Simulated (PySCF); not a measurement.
## Run report: TiOF$_{2}$, property calculation

The run: property calculation of TiOF$_{2}$. Method and program: CAM-B3LYP/def2-SVP, RKS (PySCF 2.14.0).

The geometry comes from this level: GFN2-xTB.

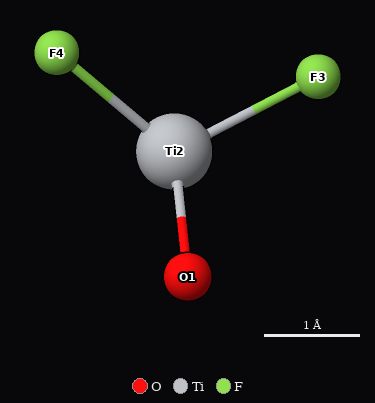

**Figure 1.** The structure as given in the input (ball-and-stick view, seen at a tilt; atoms are numbered from 1 in the order of the input). Sticks mark near contacts.

The input (calc.py)
```python
import numpy
from pyscf import gto, scf, dft, lo

mol = gto.M(
    atom='geometry.xyz',
    verbose=4,
    basis='def2-svp',
    max_memory=1860,
)

calc0 = dft.RKS(mol, xc='cam-b3lyp')
calc0.conv_tol = 1e-10
calc0.grids.level = 6
calc0.kernel()
if not calc0.converged:
    calc0 = calc0.newton().run(calc0.mo_coeff, calc0.mo_occ)

e_tot = calc0.e_tot
print('E(%s) = %.9f' % ('CAM-B3LYP', e_tot))
dip = calc0.dip_moment()
pop, q = calc0.mulliken_pop()
quad = calc0.quad_moment()
occ = calc0.mo_coeff[:, calc0.mo_occ > 0]
iaos = lo.vec_lowdin(lo.iao.iao(mol, occ), calc0.get_ovlp())
c = iaos.T @ calc0.get_ovlp() @ occ
pop_iao, q_iao = scf.hf.mulliken_pop(lo.iao.reference_mol(mol), (c * calc0.mo_occ[calc0.mo_occ > 0]) @ c.T, numpy.eye(c.shape[0]), verbose=0)
print('IAO charges', numpy.round(q_iao, 4))
```

File geometry.xyz
```
4

O      0.126060     0.507440     1.465250
Ti    -0.303530    -0.166110     0.083020
F      0.833410    -1.354510    -0.428040
F     -0.655940     1.013190    -1.120230
```

Run on 1 thread of Intel Xeon @ 2.70GHz, 189 GiB of memory available, shared host.

Launch command:
```bash
OMP_NUM_THREADS=1 python calc.py
```

Output
```
PySCF version 2.14.0

[INPUT] num. atoms = 4
[INPUT] num. electrons = 48
[INPUT] charge = 0
[INPUT] spin (= nelec alpha-beta = 2S) = 0
[INPUT] symmetry False subgroup None
[INPUT] Mole.unit = angstrom
[INPUT] Symbol           X                Y                Z      unit          X                Y                Z       unit  Magmom
[INPUT]  1 O      0.126060000000   0.507440000000   1.465250000000 AA    0.238218875263   0.958922624649   2.768921204019 Bohr   0.0
[INPUT]  2 Ti    -0.303530000000  -0.166110000000   0.083020000000 AA   -0.573588570589  -0.313902406552   0.156885062861 Bohr   0.0
[INPUT]  3 F      0.833410000000  -1.354510000000  -0.428040000000 AA    1.574916649474  -2.559652932985  -0.808878370359 Bohr   0.0
[INPUT]  4 F     -0.655940000000   1.013190000000  -1.120230000000 AA   -1.239546954147   1.914651612148  -2.116927896522 Bohr   0.0

nuclear repulsion = 222.651612174616
number of shells = 29
number of NR pGTOs = 145
number of NR cGTOs = 73
basis = def2-svp
ecp = {}

******** <class 'pyscf.dft.rks.RKS'> ********
method = RKS
initial guess = minao
damping factor = 0
level_shift factor = 0
DIIS = <class 'pyscf.scf.diis.CDIIS'>
diis_start_cycle = 1
diis_space = 8
diis_damp = 0
SCF conv_tol = 1e-10
SCF conv_tol_grad = None
SCF max_cycles = 50
direct_scf = True
direct_scf_tol = 1e-13
XC library pyscf.dft.libxc version 7.0.0
    S. Lehtola, C. Steigemann, M. J.T. Oliveira, and M. A.L. Marques.,  SoftwareX 7, 1–5 (2018)
XC functionals = cam-b3lyp
    T. Yanai, D. P. Tew, and N. C. Handy.,  Chem. Phys. Lett. 393, 51 (2004)
radial grids:
    Treutler-Ahlrichs [JCP 102, 346 (1995); DOI:10.1063/1.469408] (M4) radial grids

becke partition: Becke, JCP 88, 2547 (1988); DOI:10.1063/1.454033
pruning grids: <function nwchem_prune>
grids dens level: 6
symmetrized grids: False
atomic radii adjust function: <function treutler_atomic_radii_adjust>
small_rho_cutoff = 0
Set gradient conv threshold to 1e-05
Initial guess from minao.
tot grids = 253824
init E= -1123.84740651186
  HOMO = -0.50504566978776  LUMO = -0.151219601357719  gap/eV = 9.62810
cycle= 1 E= -1123.58730748219  delta_E= 0.26  |g|= 1.62  |ddm|= 2.73
  HOMO = -0.292190668839523  LUMO = -0.250414543165614  gap/eV = 1.13679
cycle= 2 E= -1112.26312458689  delta_E= 11.3  |g|= 7.25  |ddm|= 4.17
  HOMO = -0.292790462892365  LUMO = -0.0811956702607346  gap/eV = 5.75779
cycle= 3 E= -1124.08792493403  delta_E= -11.8  |g|= 0.763  |ddm|= 3.51
  HOMO = -0.373923122260536  LUMO = -0.112417436567224  gap/eV = 7.11593
cycle= 4 E= -1124.12946924396  delta_E= -0.0415  |g|= 0.51  |ddm|= 0.464
  HOMO = -0.389452239281943  LUMO = -0.0967759525309622  gap/eV = 7.96413
cycle= 5 E= -1124.16908555753  delta_E= -0.0396  |g|= 0.212  |ddm|= 0.184
  HOMO = -0.38067921179519  LUMO = -0.0807950181438066  gap/eV = 8.16026
cycle= 6 E= -1124.17419752518  delta_E= -0.00511  |g|= 0.14  |ddm|= 0.0685
  HOMO = -0.389721850039543  LUMO = -0.0760201798151456  gap/eV = 8.53626
cycle= 7 E= -1124.17787428561  delta_E= -0.00368  |g|= 0.00553  |ddm|= 0.0719
  HOMO = -0.389784477753247  LUMO = -0.0757573078731766  gap/eV = 8.54511
cycle= 8 E= -1124.17788153899  delta_E= -7.25e-06  |g|= 0.00106  |ddm|= 0.00475
  HOMO = -0.389753972796342  LUMO = -0.0757154180051285  gap/eV = 8.54542
cycle= 9 E= -1124.177882183  delta_E= -6.44e-07  |g|= 0.000589  |ddm|= 0.00201
  HOMO = -0.389736891914682  LUMO = -0.0757436625383594  gap/eV = 8.54419
cycle= 10 E= -1124.17788233498  delta_E= -1.52e-07  |g|= 0.000404  |ddm|= 0.000974
  HOMO = -0.389750125936097  LUMO = -0.0757329373810607  gap/eV = 8.54484
cycle= 11 E= -1124.1778824009  delta_E= -6.59e-08  |g|= 6.7e-05  |ddm|= 0.000682
  HOMO = -0.389754727403091  LUMO = -0.0757326455203997  gap/eV = 8.54498
cycle= 12 E= -1124.17788240577  delta_E= -4.87e-09  |g|= 1.94e-05  |ddm|= 0.000214
  HOMO = -0.389754713667441  LUMO = -0.0757339323636983  gap/eV = 8.54494
cycle= 13 E= -1124.17788240624  delta_E= -4.69e-10  |g|= 6.14e-06  |ddm|= 6.13e-05
  HOMO = -0.38975328484147  LUMO = -0.0757330144162478  gap/eV = 8.54493
cycle= 14 E= -1124.17788240628  delta_E= -4.5e-11  |g|= 2.49e-06  |ddm|= 1.83e-05
  HOMO = -0.389753793451737  LUMO = -0.0757338437077144  gap/eV = 8.54492
```

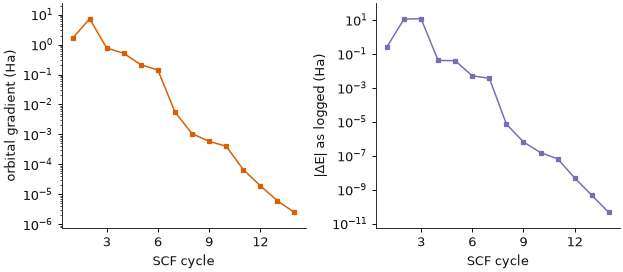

**Figure 2.** Convergence of the self-consistent field: orbital gradient and size of the energy change against the SCF cycle. The residual comes down, with one marked jump up, by a factor of about 4, at step 2.

```
Extra cycle  E= -1124.17788240628  delta_E= 6.14e-12  |g|= 3.06e-06  |ddm|= 4.87e-06
converged SCF energy = -1124.17788240628
E(CAM-B3LYP) = -1124.177882406
Dipole moment(X, Y, Z, Debye): -3.34651, -2.20649, -0.37619
 ** Mulliken pop  **
pop of  0 O 1s            1.98969
pop of  0 O 2s            1.10854
pop of  0 O 3s            0.79651
pop of  0 O 2px           0.90335
pop of  0 O 2py           0.94041
pop of  0 O 2pz           0.92328
pop of  0 O 3px           0.60321
pop of  0 O 3py           0.60783
pop of  0 O 3pz           0.52122
pop of  0 O 3dxy          0.00086
pop of  0 O 3dyz          0.00269
pop of  0 O 3dz^2         0.00337
pop of  0 O 3dxz          0.00243
pop of  0 O 3dx2-y2       0.00082
pop of  1 Ti 1s           1.99993
pop of  1 Ti 2s           1.99924
pop of  1 Ti 3s           2.00073
pop of  1 Ti 4s           0.10532
pop of  1 Ti 5s          -0.00123
pop of  1 Ti 2px          1.99914
pop of  1 Ti 2py          1.99892
pop of  1 Ti 2pz          1.99855
pop of  1 Ti 3px          2.00645
pop of  1 Ti 3py          2.00865
pop of  1 Ti 3pz          2.00713
pop of  1 Ti 4px          0.12474
pop of  1 Ti 4py          0.12088
pop of  1 Ti 4pz          0.13515
pop of  1 Ti 3dxy         0.20801
pop of  1 Ti 3dyz         0.39871
pop of  1 Ti 3dz^2        0.36760
pop of  1 Ti 3dxz         0.30291
pop of  1 Ti 3dx2-y2      0.16522
pop of  1 Ti 4dxy         0.11058
pop of  1 Ti 4dyz         0.15335
pop of  1 Ti 4dz^2        0.19357
pop of  1 Ti 4dxz         0.18827
pop of  1 Ti 4dx2-y2      0.13981
pop of  1 Ti 4f-3         0.00738
pop of  1 Ti 4f-2         0.01357
pop of  1 Ti 4f-1         0.01597
pop of  1 Ti 4f+0         0.01545
pop of  1 Ti 4f+1         0.01030
pop of  1 Ti 4f+2         0.01162
pop of  1 Ti 4f+3         0.00718
pop of  2 F 1s            1.98998
pop of  2 F 2s            1.11930
pop of  2 F 3s            0.82551
pop of  2 F 2px           1.11753
pop of  2 F 2py           1.09622
pop of  2 F 2pz           1.12895
pop of  2 F 3px           0.70068
pop of  2 F 3py           0.69490
pop of  2 F 3pz           0.71455
pop of  2 F 3dxy          0.00116
pop of  2 F 3dyz          0.00060
pop of  2 F 3dz^2         0.00050
pop of  2 F 3dxz          0.00066
pop of  2 F 3dx2-y2       0.00104
pop of  3 F 1s            1.98998
pop of  3 F 2s            1.11933
pop of  3 F 3s            0.82545
pop of  3 F 2px           1.09334
pop of  3 F 2py           1.13230
pop of  3 F 2pz           1.11722
pop of  3 F 3px           0.70847
pop of  3 F 3py           0.70247
pop of  3 F 3pz           0.69860
pop of  3 F 3dxy          0.00063
pop of  3 F 3dyz          0.00127
pop of  3 F 3dz^2         0.00088
pop of  3 F 3dxz          0.00059
pop of  3 F 3dx2-y2       0.00059
 ** Mulliken atomic charges  **
charge of    0O =     -0.40421
charge of    1Ti =      1.18692
charge of    2F =     -0.39157
charge of    3F =     -0.39114
Traceless quadrupole moment (Debye*A):

IAO charges [-0.5362  1.4861 -0.4753 -0.4746]
```

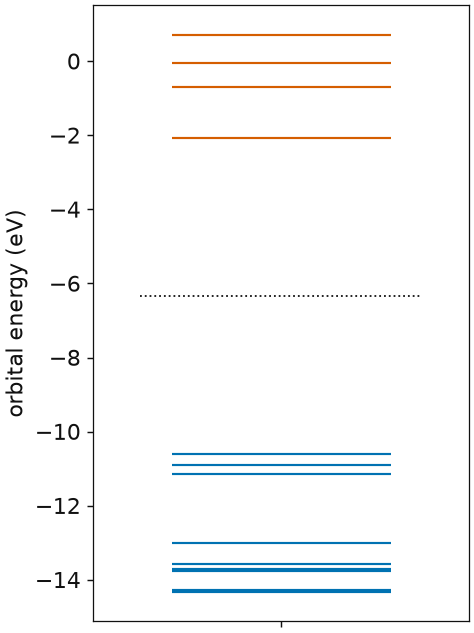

**Figure 3.** Orbital energies near the frontier; the dotted line parts filled from empty levels, and levels within 0.02 eV of each other stand side by side. Highest filled −10.61 eV, lowest empty −2.06 eV, 8.55 eV apart.

Summary

```csv
quantity,value
outcome,converged
total energy,−1124.177882 hartree
basis functions,73
HOMO,−10.61 eV
LUMO,−2.06 eV
dipole moment,4.03 D
wall time,32 s
peak memory,0.38 GiB
```
